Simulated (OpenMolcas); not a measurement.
# Multiconfigurational calculation, with input and output: Pr³⁺

- system: Pr³⁺, among 2 point charges of −1 e at 2.71 Å, linear (D∞h), whose field is part of the energies.
- method: state-averaged SS-CASPT2, IPEA shift 0.25, imaginary shift 0.1 hartree, closed shells 5s 5p correlated, active space 2 electrons in the shell 4f, basis ANO-RCC-VDZP, DKH2 scalar Hamiltonian, spin-orbit coupling by RASSI with atomic mean-field integrals (OpenMolcas)

The input:
```
&GATEWAY
Coord
1

Pr 0.0 0.0 0.0
Basis=ANO-RCC-VDZP
Group=XYZ
NoMove
AngMom=0.0 0.0 0.0
AMFI
XField
1 Angstrom 0
0.000000 0.000000 2.710000 -1.000000
&SEWARD
&RASSCF
FileOrb=start.orb
Symmetry=1
Spin=3
nActEl=2 0 0
Inactive=15 12
Ras2=0 7
CIRoot=21 21 1
SDav=21
CIMx=300
Iter=120 100
PrWF=0.3
OrbListing=Nothing
MaxOrb=0
>>> COPY $Project.JobIph JOB001
&RASSCF
FileOrb=start.orb
Symmetry=1
Spin=1
nActEl=2 0 0
Inactive=15 12
Ras2=0 7
CIRoot=28 28 1
SDav=28
CIMx=300
Iter=120 100
PrWF=0.3
OrbListing=Nothing
MaxOrb=0
CIOnly
>>> COPY $Project.JobIph JOB002
&RASSI
NrOfJobIphs=2 21 27
1 2 3 4 5 6 7 8 9 10 11 12 13 14 15 16 17 18 19 20 21
1 2 3 4 5 6 7 8 9 10 11 12 13 14 15 16 17 18 19 20 21 22 23 24 25 26 27
IphNames
JOB001
JOB002
EJob
SpinOrbit
DIPRint=1.0
SOCoupling=1000.0
Subsets=2
Property=9
'ANGMOM' 1 'ANGMOM' 2 'ANGMOM' 3 'MLTPL  1' 1 'MLTPL  1' 2 'MLTPL  1' 3
'AMFI' 1 'AMFI' 2 'AMFI' 3
SOProperty=3
'ANGMOM' 1 'ANGMOM' 2 'ANGMOM' 3
>>> COPY JOB001 $Project.JobIph
&CASPT2
Multistate=21 1 2 3 4 5 6 7 8 9 10 11 12 13 14 15 16 17 18 19 20 21
NoMult
Frozen=14 9
IPEA=0.25
Imaginary=0.1
MaxIter=60
WThr=0.0 0.3 0.05
PrWF=0.5
NoMix
>>> COPY JOB002 $Project.JobIph
&CASPT2
Multistate=27 1 2 3 4 5 6 7 8 9 10 11 12 13 14 15 16 17 18 19 20 21 22
23 24 25 26 27
NoMult
Frozen=14 9
IPEA=0.25
Imaginary=0.1
MaxIter=60
WThr=0.0 0.3 0.05
PrWF=0.5
NoMix
```

The file start.orb holds starting orbitals from an earlier step. A driver script formed the levels outside the program, from RASSI's spin-orbit matrix and the CASPT2 energies (for multi-state variants, the effective Hamiltonian), averaged over the components of each term or state. The log and the time are those of the CASPT2 step.

Hardware: 1 CPU thread, shared host.

The program's output (extracts):
```
--- CASPT2 ---
Orbital specifications:
      -----------------------

      Symmetry species                           1   2
                                                ag  au
      Frozen orbitals                           14   9
      Inactive orbitals                          1   3
      Active orbitals                            0   7
      Secondary orbitals                        21  13
      Deleted orbitals                           0   0
      Number of basis functions                 36  32
Type of calculation                        SS-CASPT2
      Fock operator                              state-specific
      IPEA shift                                 0.25
      Real shift                                 0.00
      Imaginary shift                            0.10
      The input orbitals will be transformed to quasi-canonical
Reference energy:       -9229.6621534477
      E2 (Non-variational):      -0.2008116993
      Shift correction:          -0.0002010738
      E2 (Variational):          -0.2010127731
      Total energy:           -9229.8631662208
      Residual norm:              0.0000000776
      Reference weight:           0.94284
      Contributions to the CASPT2 correlation energy
      Active & Virtual Only:         -0.0034002101
      One Inactive Excited:          -0.0515587160
      Two Inactive Excited:          -0.1458527732
Reference energy:       -9229.6621534477
      E2 (Non-variational):      -0.2008116984
      Shift correction:          -0.0002010738
      E2 (Variational):          -0.2010127722
      Total energy:           -9229.8631662199
      Residual norm:              0.0000000776
      Reference weight:           0.94284
      Contributions to the CASPT2 correlation energy
      Active & Virtual Only:         -0.0034002101
      One Inactive Excited:          -0.0515587151
      Two Inactive Excited:          -0.1458527731
::    CASPT2 Root  1     Total energy:  -9229.86316622
::    CASPT2 Root  2     Total energy:  -9229.86316622
::    CASPT2 Root  3     Total energy:  -9229.86046139
::    CASPT2 Root  4     Total energy:  -9229.86046139
::    CASPT2 Root  5     Total energy:  -9229.85857530
::    CASPT2 Root  6     Total energy:  -9229.85857527
::    CASPT2 Root  7     Total energy:  -9229.85834259
::    CASPT2 Root  8     Total energy:  -9229.85834492
::    CASPT2 Root  9     Total energy:  -9229.85804522
::    CASPT2 Root 10     Total energy:  -9229.85804522
::    CASPT2 Root 11     Total energy:  -9229.85770792
::    CASPT2 Root 12     Total energy:  -9229.83815528
::    CASPT2 Root 13     Total energy:  -9229.83845545
::    CASPT2 Root 14     Total energy:  -9229.83845545
::    CASPT2 Root 15     Total energy:  -9229.83726367
::    CASPT2 Root 16     Total energy:  -9229.83726301
::    CASPT2 Root 17     Total energy:  -9229.83674993
::    CASPT2 Root 18     Total energy:  -9229.83674998
::    CASPT2 Root 19     Total energy:  -9229.75468692
::    CASPT2 Root 20     Total energy:  -9229.74779991
::    CASPT2 Root 21     Total energy:  -9229.74779989
--- CASPT2 ---
Orbital specifications:
      -----------------------

      Symmetry species                           1   2
                                                ag  au
      Frozen orbitals                           14   9
      Inactive orbitals                          1   3
      Active orbitals                            0   7
      Secondary orbitals                        21  13
      Deleted orbitals                           0   0
      Number of basis functions                 36  32
Type of calculation                        SS-CASPT2
      Fock operator                              state-specific
      IPEA shift                                 0.25
      Real shift                                 0.00
      Imaginary shift                            0.10
      The input orbitals will be transformed to quasi-canonical
Reference energy:       -9229.6290491656
      E2 (Non-variational):      -0.2033795100
      Shift correction:          -0.0004729450
      E2 (Variational):          -0.2038524550
      Total energy:           -9229.8329016206
      Residual norm:              0.0000002455
      Reference weight:           0.94005
      Contributions to the CASPT2 correlation energy
      Active & Virtual Only:         -0.0061020607
      One Inactive Excited:          -0.0512906969
      Two Inactive Excited:          -0.1459867523
Reference energy:       -9229.6290491656
      E2 (Non-variational):      -0.2033755522
      Shift correction:          -0.0004699916
      E2 (Variational):          -0.2038455438
      Total energy:           -9229.8328947094
      Residual norm:              0.0000002418
      Reference weight:           0.94007
      Contributions to the CASPT2 correlation energy
      Active & Virtual Only:         -0.0060980942
      One Inactive Excited:          -0.0512907059
      Two Inactive Excited:          -0.1459867521
::    CASPT2 Root  1     Total energy:  -9229.83290162
::    CASPT2 Root  2     Total energy:  -9229.83289471
::    CASPT2 Root  3     Total energy:  -9229.82854572
::    CASPT2 Root  4     Total energy:  -9229.82854573
::    CASPT2 Root  5     Total energy:  -9229.82876360
::    CASPT2 Root  6     Total energy:  -9229.82872776
::    CASPT2 Root  7     Total energy:  -9229.83127006
::    CASPT2 Root  8     Total energy:  -9229.83142498
::    CASPT2 Root  9     Total energy:  -9229.83008800
::    CASPT2 Root 10     Total energy:  -9229.77978992
::    CASPT2 Root 11     Total energy:  -9229.77920936
::    CASPT2 Root 12     Total energy:  -9229.77920935
::    CASPT2 Root 13     Total energy:  -9229.77570963
::    CASPT2 Root 14     Total energy:  -9229.77570966
::    CASPT2 Root 15     Total energy:  -9229.75587017
::    CASPT2 Root 16     Total energy:  -9229.75587014
::    CASPT2 Root 17     Total energy:  -9229.75587271
::    CASPT2 Root 18     Total energy:  -9229.75587269
::    CASPT2 Root 19     Total energy:  -9229.75368319
::    CASPT2 Root 20     Total energy:  -9229.75368516
::    CASPT2 Root 21     Total energy:  -9229.75121346
::    CASPT2 Root 22     Total energy:  -9229.75121335
::    CASPT2 Root 23     Total energy:  -9229.74826300
::    CASPT2 Root 24     Total energy:  -9229.74826339
::    CASPT2 Root 25     Total energy:  -9229.74506890
::    CASPT2 Root 26     Total energy:  -9229.74506890
::    CASPT2 Root 27     Total energy:  -9229.74541958
```

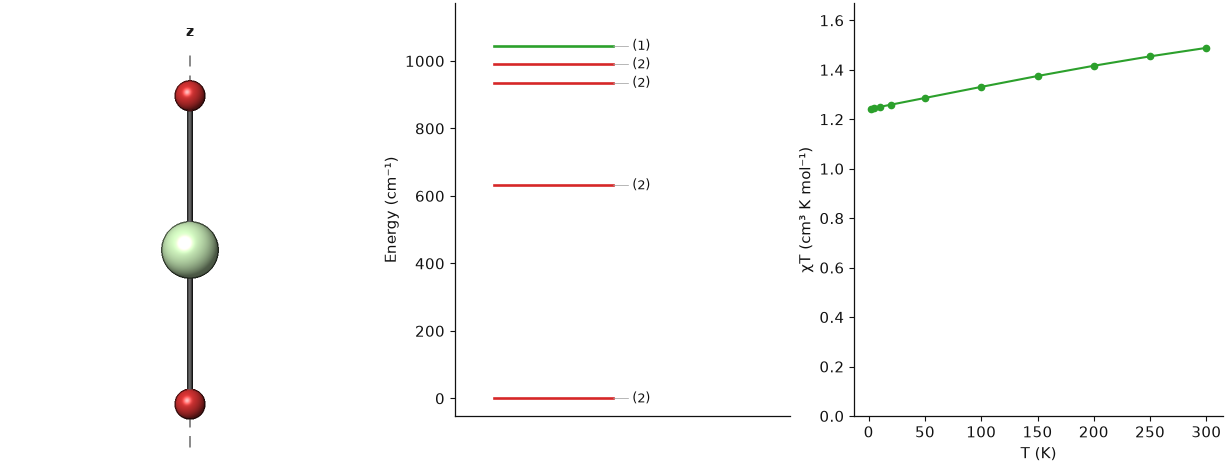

Fig. 1: Pr³⁺ (4f²) among 2 point charges of −1 e at 2.71 Å, arranged as: linear (D∞h), with its levels and susceptibility. Labels give the representation in O, Td, D4 or D3 as the site allows (double group for half-integer spin) where it could be assigned and, in brackets, the degeneracy; spin-free states, where drawn, share the zero of the spin-orbit levels. Powder susceptibility by Van Vleck's formula. The ground level is doubly degenerate, 97 % from states of spin multiplicity 3 (of the 28 states of multiplicity 1, 27 enter the spin-orbit step), effective J = 4.01, with |mJ| = 4 the largest share (100 %). Its principal g values are 0.00, 0.00 and 6.30, easy-axis. The next level lies at 632 cm⁻¹. The lowest J multiplet spreads over 1,050 cm⁻¹. χT is 1.24 cm³ K mol⁻¹ at 2 K and 1.49 at 300 K, an effective moment of 3.45 μB.

Summary:

| quantity | value |
| --- | --- |
| outcome | converged |
| energy of the lowest spin-free term | −9229.86317 hartree |
| energy of the lowest spin-orbit level | −9229.87499 hartree |
| CASPT2 correlation energy | −0.2010 hartree |
| largest spread among components of a term | 34.0 cm⁻¹ |
| lowest reference weight | 0.928 |
| wall time | 6.2 s |

Notes:

Caveats: point charges have no covalency.
